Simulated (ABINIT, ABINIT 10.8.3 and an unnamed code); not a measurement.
# AgCl (Fm-3m): one GW calculation in two programs

Wanted: a cross-check of GW on AgCl (Fm-3m) between programs and kinds of potentials.

Main program and level: ABINIT 10.8.3 and the unnamed code; PBE and many-body steps on it, plane waves.

In doubt: one-shot GW on d or f shells is unsure (step 5), so the values of those runs are not to be relied on.

## Step 1: The structure

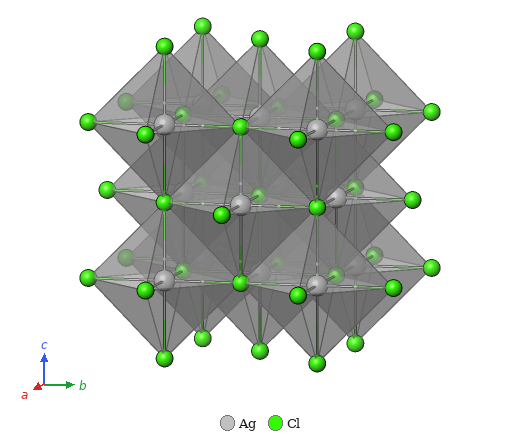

Start, viewed slightly off an axis; silver light grey, chlorine green. This picture shows the conventional cell, with its axes. Some periodic images of atoms are drawn too.

The cell and positions are those that the Materials Project relaxed with its own functionals (PBE, PBE+U or r2SCAN), kept fixed.

## Step 2: Empty states on the mesh, 6×6×6 mesh, 403 bands

This step: ABINIT 10.8.3; DFT, PBE, plane waves, norm-conserving pseudopotentials.

The sums over transitions need many empty states on a uniform mesh; this step solves for them.

run.abi reads:

```
acell 3*1.0 Angstrom
rprim 
  0.000000000000 2.772662996800 2.772662996800
  2.772662996800 0.000000000000 2.772662996800
  2.772662996800 2.772662996800 0.000000000000
ntypat 2
znucl 47 17
natom 2
typat 1 2
xred 
  0.000000000000 0.000000000000 0.000000000000
  0.500000000000 0.500000000000 0.500000000000
pp_dirpath "pseudos"
pseudos "Ag.upf, Cl.upf"
ecut 37
ngkpt 6 6 6
nshiftk 1
shiftk 0 0 0
kptopt 1
chksymbreak 0
irdden 1
istwfk *1
nband 403
prtvol 0
optdriver 6
gwr_task "HDIAGO"
paral_kgb 0
occopt 1
indata_prefix "in"
outdata_prefix "out"
tmpdata_prefix "tmp"
```

On the command line:

```console
$ OMP_NUM_THREADS=1 mpirun -n 8 abinit run.abi > log
```

Numbers of over 12 decimals in the logs are rounded to 6 here.

What it wrote:

```text
.Version 10.8.3 of ABINIT. v10.8.2 released Aug 2026.

 Symmetries : space group Fm -3 m (#225); Bravais cF (face-center cubic)
[... echo of the input left out ...]
== DATASET  1 ==================================================================
-   mpi_nproc: 8, omp_nthreads: 1 (-1 if OMP is not activated)

--- !DatasetInfo
iteration_state: {dtset: 1, }
dimensions: {natom: 2, nkpt: 16, mband: 403, nsppol: 1, nspinor: 1, nspden: 1, mpw: 3119, }
cutoff_energies: {ecut:  37.0, pawecutdg:  -1.0, }
[...]
Indirect band gap semiconductor
 Fundamental gap:     0.913 (eV)
   VBM:     4.678 (eV) at k: [ 5.0000E-01,  0.0000E+00,  0.0000E+00]
   CBM:     5.591 (eV) at k: [ 0.0000E+00,  0.0000E+00,  0.0000E+00]
 Direct gap:         3.230 (eV) at k: [ 0.0000E+00,  0.0000E+00,  0.0000E+00]

== END DATASET(S) ==============================================================
================================================================================

 -outvars: echo values of variables after computation  --------
           etotal      0.0000000000E+00
            nband         403
             nkpt          16
          spgroup         225
 [... the other variables as echoed above ...]

 Calculation completed.
```

This step gave:

```
gap                                                           : 0.9128 eV
k of the valence top                                          : 0.5, 0, 0
k of the conduction bottom                                    : 0, 0, 0
least direct gap                                              : 3.230 eV
k points computed                                             : 16
lowest point of the top converged band, above the valence top : 238.2175 eV
```

On this mesh the gap is 0.913 eV.

The density comes from a self-consistent run that is not shown.

## Step 3: Screening, 6×6×6 mesh, 169 bands, screening to 212.2 eV

The RPA dielectric matrix is built and inverted for each q.

This step: RPA screening on PBE, plane waves, norm-conserving pseudopotentials.

run.abi, as its differences from that of step 2:

```diff
@@ -20,10 +20,11 @@
 chksymbreak 0
-irdden 1
 istwfk *1
-nband 403
-prtvol 0
-optdriver 6
-gwr_task "HDIAGO"
-paral_kgb 0
 occopt 1
+irdwfk 1
+optdriver 3
+nband 169
+ecuteps 7.8
+inclvkb 2
+awtr 1
+symchi 1
 indata_prefix "in"
```

What it wrote:

```text
.Version 10.8.3 of ABINIT. v10.8.2 released Aug 2026.

 Symmetries : space group Fm -3 m (#225); Bravais cF (face-center cubic)
[... echo of the input left out ...]
== DATASET  1 ==================================================================
-   mpi_nproc: 8, omp_nthreads: 1 (-1 if OMP is not activated)

--- !DatasetInfo
iteration_state: {dtset: 1, }
dimensions: {natom: 2, nkpt: 16, mband: 169, nsppol: 1, nspinor: 1, nspden: 1, mpw: 3119, }
cutoff_energies: {ecut:  37.0, pawecutdg:  -1.0, }
electrons: {nelect:   2.60000000E+01, charge:   0.00000000E+00, occopt:   1.00000000E+00, tsmear:   1.00000000E-02, }

 SCREENING: Calculation of the susceptibility and dielectric matrices

 Based on a program developped by R.W. Godby, V. Olevano, G. Onida, and L. Reining.
 Incorporated in ABINIT by V. Olevano, G.-M. Rignanese, and M. Torrent.
.Using double precision arithmetic ; gwpc =  8

[... cell and pseudopotentials left out ...]
--------------------------------------------------------------------------------

 ==== K-mesh for the wavefunctions ====
 Number of points in the irreducible wedge :    16
[... list of points left out ...]
 Together with 48 symmetry operations and time-reversal symmetry
 yields   216 points in the full Brillouin Zone.

 ==== Q-mesh for the screening function ====
 Number of points in the irreducible wedge :    16
[... list of points left out ...]
 Together with 48 symmetry operations and time-reversal symmetry
 yields   216 points in the full Brillouin Zone.

 setmesh: FFT mesh size selected  =    30x   30x   30
          total number of points  =        27000

 vcoul_init : cutoff-mode = AUXILIARY_FUNCTION
 q-points for optical limit:   1
     1)      0.000010    0.000020    0.000030

- screening: taking advantage of time-reversal symmetry
- Maximum band index for partially occupied states nbvw = 13
- Remaining bands to be divided among processors   nbcw = 156
- Number of bands treated by each node ~19

 Number of electrons calculated from density =   26.0000; Expected =   26.0000
 average of density, n =  0.090376
 r_s =    1.3824
 omega_plasma =   28.9990 [eV]

 calculating chi0 at frequencies [eV] :
  1    0.000000E+00    0.000000E+00
  2    0.000000E+00    2.899902E+01

--------------------------------------------------------------------------------
  q-point number  1        q = ( 0.000000, 0.000000, 0.000000) [r.l.u.]
--------------------------------------------------------------------------------
[... chi0 elements left out ...]
 For q-point:  0.000010 0.000020 0.000030
  dielectric constant =   4.9448
  dielectric constant without local fields =   5.4104

  Average fulfillment of the sum rule on Im[epsilon] for q-point    1 :     78.30  [%]
[... wings left out ...]
  q-point number  2        q = ( 0.166667, 0.000000, 0.000000) [r.l.u.]
--------------------------------------------------------------------------------
[... chi0 elements left out ...]
  Average fulfillment of the sum rule on Im[epsilon] for q-point    2 :     89.56  [%]

 [... 14 further q-points ...]
```

Numbers from this step:

| Item | Value |
| --- | --- |
| ε∞ with local fields, on this mesh, along the program's q direction | 4.945 |
| the same without local fields | 5.410 |
| plasma frequency | 29.00 eV |
| plane waves in the screening matrix | 307 |

Local fields lower ε∞ by 9 %.

## Step 4: ABINIT, norm-conserving, Godby-Needs plasmon pole

The self-energy is evaluated for the states that the input lists, and the levels follow from it, in one-shot runs by the linearised quasiparticle equation.

This step: G0W0 on PBE, plane waves, norm-conserving pseudopotentials.

run.abi, as its differences from that of step 3:

```diff
@@ -23,8 +23,17 @@
 irdwfk 1
-optdriver 3
+optdriver 4
 nband 169
+gwcalctyp 0
+ecutsigx 37
+symsigma 1
+nkptgw 2
+kptgw 
+  0.5000000000 0.0000000000 0.0000000000
+  0.0000000000 0.0000000000 0.0000000000
+bdgw 
+  12 15
+  11 17
 ecuteps 7.8
-inclvkb 2
-awtr 1
-symchi 1
+irdscr 1
+ppmodel 1
 indata_prefix "in"
```

What it wrote:

```text
.Version 10.8.3 of ABINIT. v10.8.2 released Aug 2026.

 Symmetries : space group Fm -3 m (#225); Bravais cF (face-center cubic)
[... echo of the input left out ...]
== DATASET  1 ==================================================================
-   mpi_nproc: 8, omp_nthreads: 1 (-1 if OMP is not activated)

--- !DatasetInfo
iteration_state: {dtset: 1, }
dimensions: {natom: 2, nkpt: 16, mband: 169, nsppol: 1, nspinor: 1, nspden: 1, mpw: 3119, }
cutoff_energies: {ecut:  37.0, pawecutdg:  -1.0, }
electrons: {nelect:   2.60000000E+01, charge:   0.00000000E+00, occopt:   1.00000000E+00, tsmear:   1.00000000E-02, }

 SIGMA: Calculation of the GW corrections

 Based on a program developped by R.W. Godby, V. Olevano, G. Onida, and L. Reining.
 Incorporated in ABINIT by V. Olevano, G.-M. Rignanese, and M. Torrent.
.Using double precision arithmetic ; gwpc =  8

[... cell and pseudopotentials left out ...]
--------------------------------------------------------------------------------

 ==== K-mesh for the wavefunctions ====
 Number of points in the irreducible wedge :    16
[... list of points left out ...]
 Together with 48 symmetry operations and time-reversal symmetry
 yields   216 points in the full Brillouin Zone.

 ==== Q-mesh for screening function ====
 Number of points in the irreducible wedge :    16
[... list of points left out ...]
 Together with 48 symmetry operations and time-reversal symmetry
 yields   216 points in the full Brillouin Zone.

 vcoul_init : cutoff-mode = AUXILIARY_FUNCTION
 q-points for optical limit:   1
     1)      0.000010    0.000020    0.000030
 setmesh: FFT mesh size selected  =    45x   45x   45
          total number of points  =        91125

 Number of electrons calculated from density =   26.0000; Expected =   26.0000
 average of density, n =  0.090376
 r_s =    1.3824
 omega_plasma =   28.9990 [eV]

 === KS Band Gaps ===
  >>>> For spin  1
   Minimum direct gap =   3.2296 [eV], located at k-point      :   0.0000  0.0000  0.0000
   Fundamental gap    =   0.9128 [eV], Top of valence bands at :   0.5000  0.0000  0.0000
                                       Bottom of conduction at :   0.0000  0.0000  0.0000
 SIGMA fundamental parameters:
 PLASMON POLE MODEL  1
 number of plane-waves for SigmaX                 3119
 number of plane-waves for SigmaC and W            307
 number of plane-waves for wavefunctions          3119
 number of bands                                   169
 number of independent spin polarizations            1
 number of spinorial components                      1
 number of k-points in IBZ                          16
 number of q-points in IBZ                          16
 number of symmetry operations                      48
 number of k-points in BZ                          216
 number of q-points in BZ                          216
 number of frequencies for dSigma/dE                 9
 frequency step for dSigma/dE [eV]                0.25
 number of omega for Sigma on real axis              0
 max omega for Sigma on real axis  [eV]           0.00
 zcut for avoiding poles [eV]                     0.10

 EPSILON^-1 parameters (SCR file):
 dimension of the eps^-1 matrix on file            307
 dimension of the eps^-1 matrix used               307
 number of plane-waves for wavefunctions          3119
 number of bands                                   169
 number of q-points in IBZ                          16
 number of frequencies                               2
 number of real frequencies                          1
 number of imag frequencies                          1

 matrix elements of self-energy operator (all in [eV])

 Perturbative Calculation

--- !SelfEnergy_ee
iteration_state: {dtset: 1, }
kpoint     : [   0.500,    0.000,    0.000, ]
spin       : 1
KS_gap     :    4.239
QP_gap     :    5.415
Delta_QP_KS:    1.176
data: !SigmaeeData |
     Band     E0 <VxcDFT>   SigX SigC(E0)      Z dSigC/dE  Sig(E)    E-E0       E
       12   4.678 -21.526 -26.477   3.630   0.796  -0.256 -22.577  -1.051   3.627
       13   4.678 -21.526 -26.477   3.630   0.796  -0.256 -22.577  -1.051   3.627
       14   8.917  -9.101  -4.939  -4.012   0.837  -0.194  -8.976   0.125   9.042
       15  11.220 -13.714  -7.722  -5.196   0.802  -0.247 -13.076   0.638  11.858

--- !SelfEnergy_ee
iteration_state: {dtset: 1, }
kpoint     : [   0.000,    0.000,    0.000, ]
spin       : 1
KS_gap     :    3.230
QP_gap     :    4.747
Delta_QP_KS:    1.517
data: !SigmaeeData |
     Band     E0 <VxcDFT>   SigX SigC(E0)      Z dSigC/dE  Sig(E)    E-E0       E
       11   2.361 -14.531 -18.773   2.592   0.790  -0.266 -15.834  -1.303   1.058
       12   2.361 -14.531 -18.773   2.592   0.790  -0.266 -15.834  -1.303   1.058
       13   2.361 -14.531 -18.773   2.592   0.790  -0.266 -15.834  -1.303   1.058
       14   5.591 -10.859  -6.734  -3.868   0.831  -0.204 -10.645   0.214   5.805
       15  15.379 -12.293  -6.949  -4.561   0.821  -0.218 -11.650   0.643  16.021
       16  15.379 -12.293  -6.949  -4.561   0.821  -0.218 -11.650   0.643  16.021
       17  15.379 -12.293  -6.949  -4.561   0.821  -0.218 -11.650   0.643  16.021

== END DATASET(S) ==============================================================
================================================================================

 -outvars: echo values of variables after computation  --------
           etotal      0.0000000000E+00
            nband         169
             nkpt          16
          spgroup         225
 [... the other variables as echoed above ...]

 Calculation completed.
```

This step gave:

```
G0W0 gap on the points computed              : 2.178 eV
starting gap on the mesh                     : 0.9128 eV
k of the valence top                         : 0.5, 0, 0
k of the conduction bottom                   : 0, 0, 0
Z at the valence top                         : 0.796
Z at the conduction bottom                   : 0.831
least direct G0W0 gap on the computed points : 4.747 eV
```

The gap on the mesh goes from 0.91 eV to 2.18 eV, a correction of +1.27 eV.

## Step 5: unnamed code, norm-conserving, Godby-Needs plasmon pole

This step: unnamed code; G0W0 on PBE, plane waves, norm-conserving pseudopotentials.

G0W0 replaces the xc potential by the self-energy, built once from these orbitals. Only a window of levels is corrected, while the sums run over the empty bands that the input names.

input.yaml reads:

```yaml
crystal:
  lattice:
    - [0.0, 2.7726629968, 2.7726629968]
    - [2.7726629968, 0.0, 2.7726629968]
    - [2.7726629968, 2.7726629968, 0.0]
  atoms:
    - { symbol: Ag, position: [0.0, 0.0, 0.0] }
    - { symbol: Cl, position: [0.5, 0.5, 0.5] }
kpoints:
  mp_grid: { grid: [6, 6, 6] }
hamiltonian:
  xc: pbe
  pseudopotentials: { kind: nc, accuracy: standard }
scf:
  occupations: { method: fixed }
gw:
  n_empty_bands: 156
  ecut_chi: 212.25
  qp_bands: [v2, c2]
  qp_kpoints: [[0.5, 0.0, 0.0], [0.0, 0.0, 0.0]]
  screening: { model: godby_needs }
  pair_densities: pseudo
  plasmon_pole_fit_frequency: 28.999
basis:
  ecutwfc: 1006.82
```

On the command line:

```console
$ dft run input.yaml --threads 8 --pin off --max-ram 14745MiB --backend cpu --events-out ev --progress --plain --runs-dir out
```

What it wrote:

```text
Warning: basis.ecutwfc = 1006.82 eV is below the records' recommended 1115.666836 eV, and the density's cutoff is lower with it unless basis.ecutrho_ratio is high enough to keep the records' density cutoff: compare with a run at a higher cutoff
Engine: dft, aarch64-unknown-linux-gnu
Pseudopotentials: kind: nc
Pseudopotential: Ag, nc, valence charge 19, recommended cutoff 1115.666836 eV (normal), Ag.nc.paw (PseudoDojo's, or run here from an input of PseudoDojo's; its table is named by hamiltonian.pseudopotentials.accuracy)
Pseudopotential: Cl, nc, valence charge 7, recommended cutoff 789.130201 eV (normal), Cl.nc.paw (PseudoDojo's, or run here from an input of PseudoDojo's; its table is named by hamiltonian.pseudopotentials.accuracy)
Functional definition: PBE
  parameter kappa = 0.804
  parameter beta = 0.066725
  exchange = pbe_x(kappa = kappa, mu = beta*pi^2/3)
  correlation = pbe_c(beta = beta)
Crystal: 2 atoms, lattice volume = 42.631 Å³
Basis set: ecut = 1006.82 eV, 3119 PW (Γ)
Bands: 17, of which v1, the nominal top of the filled ones, is band 13 counted from 1 (12 counted from 0)
Symmetry: 48 space group operations
Space group: Fm-3m (ITA 225), of the structure as read, at distance tolerance 3.5e-5 Å
k-points: 16 of 216
Non-local potential: Ag, projectors of the file, l = 0: 2, l = 1: 2, l = 2: 2
Non-local potential: Cl, projectors of the file, l = 0: 2, l = 1: 2, l = 2: 2
Initial density: superposition of atomic densities (chi_scale 0.1, normalization cell, long waves kept (reshape's long-wave potential 0.00 eV rms))
Initial wavefunctions: pseudopotential atomic-orbital guess
Functional: x = pbe(κ = 0.804, μ = 0.219515), c = pbe(β = 0.066725)
SCF iter   1: F=—  HF=-4666.024347 eV  |F-HF|=—  |Δ(HF+E_count)|=         —  Δρ=6.73e-2  dr2=2.13e0  ethr=3.10e-3  ⟨swp⟩=5.2  Hψ=1231  notcnv=0  defer=23
preconditioner: auto → none  [insulator: Δε(μ)=1.086 eV  Ē_g=11.567 eV  n_scr=14 (ndim 8)  ℏωp=24.1 eV  f_vac=0.011  ε∞_Penn≈5.4]
SCF iter   2: F=—  HF=-4665.476923 eV  |F-HF|=—  |Δ(HF+E_count)|=   5.47e-1  Δρ=3.51e-2  dr2=4.64e-1  ethr=3.10e-3  ⟨swp⟩=3.7  Hψ=721  notcnv=0  defer=11
SCF iter   3: F=—  HF=-4665.339139 eV  |F-HF|=—  |Δ(HF+E_count)|=   1.38e-1  Δρ=5.49e-3  dr2=6.06e-3  ethr=1.79e-3  ⟨swp⟩=3.2  Hψ=572  notcnv=0  defer=30
SCF iter   4: F=—  HF=-4665.339478 eV  |F-HF|=—  |Δ(HF+E_count)|=   3.39e-4  Δρ=2.40e-3  dr2=2.00e-3  ethr=2.33e-5  ⟨swp⟩=2.1  Hψ=480  notcnv=0  defer=30
SCF iter   5: F=—  HF=-4665.338893 eV  |F-HF|=—  |Δ(HF+E_count)|=   5.85e-4  Δρ=6.70e-4  dr2=2.12e-4  ethr=7.69e-6  ⟨swp⟩=2.4  Hψ=491  notcnv=0  defer=30
SCF iter   6: F=—  HF=-4665.338827 eV  |F-HF|=—  |Δ(HF+E_count)|=   6.60e-5  Δρ=1.20e-4  dr2=5.28e-6  ethr=8.14e-7  ⟨swp⟩=2.1  Hψ=415  notcnv=0  defer=30
SCF iter   7: F=-4665.338827 eV  HF=-4665.338827 eV  |F-HF|=6.21e-9  |Δ(HF+E_count)|=   2.91e-7  Δρ=1.01e-5  dr2=4.00e-8  ethr=3.85e-10  ⟨swp⟩=6.0  Hψ=1575  notcnv=0
SCF 1 converged in 7 iterations: F = -4665.338827 eV  dr2 = 4.00e-8
NSCF: frozen V_eff on 16 k-points
G₀W₀ screening: q 1/16
[... further progress lines ...]
NSCF: frozen V_eff on 1 k-points
NSCF: frozen V_eff on 1 k-points
SCF converged after 7 iterations
Free energy (F): -4665.338827 eV
Harris-Foulkes:  -4665.338827 eV  (|F-HF|=6.21e-9)
Internal energy: -4665.338827 eV  (E = F + TS)
E sigma→0 (E₀):  -4665.338827 eV
Fermi energy:    8.148242 eV
--- Per-component energies (eV) ---
  E_band       = -357.662177
  E_kinetic    = 1603.619702
  E_local      = -4077.550195  (includes V_loc(G=0)·N_el)
  E_nonlocal   = 5.273303
  E_hartree    = 1373.294161
  E_xc         = -752.975556
  E_vxc        = -635.585340  (∫ρ·V_xc dr)
  E_ewald      = -2817.000242
  E_smearing   = -0.000000  (= −TS)
  E_closure    = 0.000000  (closes the sum)
  Σ components = -4665.338827   (vs F -4665.338827, Δ=0.00e0)
--- Band table (eV; the first three rows and the last of 16) ---
  k-point 0: bands = [... 9 lower, 5.7467, 5.8315, 5.8315, 5.8315, 9.0610, 18.8487, 18.8487, 18.8487]
  k-point 1: bands = [... 9 lower, 5.7959, 6.0399, 6.8522, 6.8522, 10.1981, 16.9893, 18.1825, 18.1825]
  k-point 2: bands = [... 9 lower, 5.9769, 6.2562, 7.7639, 7.7639, 11.8430, 15.1636, 16.4797, 16.4797]
  k-point 15: bands = [... 9 lower, 6.1841, 6.1905, 6.2146, 6.8416, 11.7166, 15.9258, 16.3144, 17.0600]
--- G₀W₀: ω_p = 28.9990 eV, 216 q-points, 156 empty bands' worth ---
  eigenvalues of the whole cell's RPA ε∞ on this k-mesh (on a slab, of 1 + 4πα/V) = 4.9347, 4.9347, 4.9347; static W/v taken at q = 0 is 0.202648
  GN-PPA: 4877820/19339935 pairs with Re ω̃² < 0 across q-mesh
  bands read: the sum over 169 bands ends inside a degenerate multiplet in 2 slots, whose members it reads at an even weight; the widest, k=0: bands 169 to 170 (counted from 1) at 1/2 each
    ik  band        ε_KS         Σx   Σc(E_QP)       V_xc       Z   E_QP_lin       E_QP  E_QP is
     0    12      5.8315   -18.8011     2.9789   -14.5308  0.7883     4.5322     4.5401  root
     0    13      5.8315   -18.8011     2.9789   -14.5308  0.7883     4.5322     4.5401  root
     0    14      9.0610    -6.7342    -3.9261   -10.8592  0.8300     9.2600     9.2598  root
     0    15     18.8487    -6.9512    -4.7122   -12.2926  0.8190    19.4797    19.4779  root
     3    12      8.1482   -26.5119     3.9174   -21.5257  0.7919     7.0725     7.0795  root
     3    13      8.1482   -26.5119     3.9174   -21.5257  0.7919     7.0725     7.0795  root
     3    14     12.3871    -4.9397    -4.0460    -9.1010  0.8366    12.5025    12.5024  root
     3    15     14.6899    -7.7228    -5.3747   -13.7139  0.7884    15.3000    15.3063  root
```

It took 22 s on 8 threads; peak memory 1.1 GiB; 2.8 min of CPU time.

Numbers from this step:

- G0W0 gap on the points computed: 2.180 eV
- starting gap on the mesh: 0.9127 eV
- Z at the valence top: 0.7919
- Z at the conduction bottom: 0.8300
- k of the valence top: 0, 0, -0.5
- k of the conduction bottom: 0, 0, 0
- gap by the linearised equation: 2.187 eV

Against G0W0 in ABINIT (6×6×6 mesh, 169 bands, screening to 212.2 eV, Godby-Needs plasmon pole), the gap moves by +0.002 eV.

[end of part 1 of 2]

[Paths, hosts, dates, memory and timing lines, banners, echoed tables and standing remarks are left out of the program output.]

[Logs are printed without paths, hosts, clocks, repeated set-up lines and the standing remarks that a program may print on its own settings, such as how far it seeks lower states.]

[Runs of the session that timed out or met a known fault of the program may be left out.]

[Hosts, paths, dates, database ids (printed as entryN), source tags and the programs' standing remarks are cut or masked in the printed files.]

[G0W0 gaps are taken among the corrected bands and points alone; a level outside them can change the order at an edge.]

[Where the unnamed code stands beside ABINIT at settings called matched, ABINIT's density can come from a denser mesh and the files from another edition; pairs whose starting gaps differed by over 0.03 eV were left out, so agreement reads better than it is.]
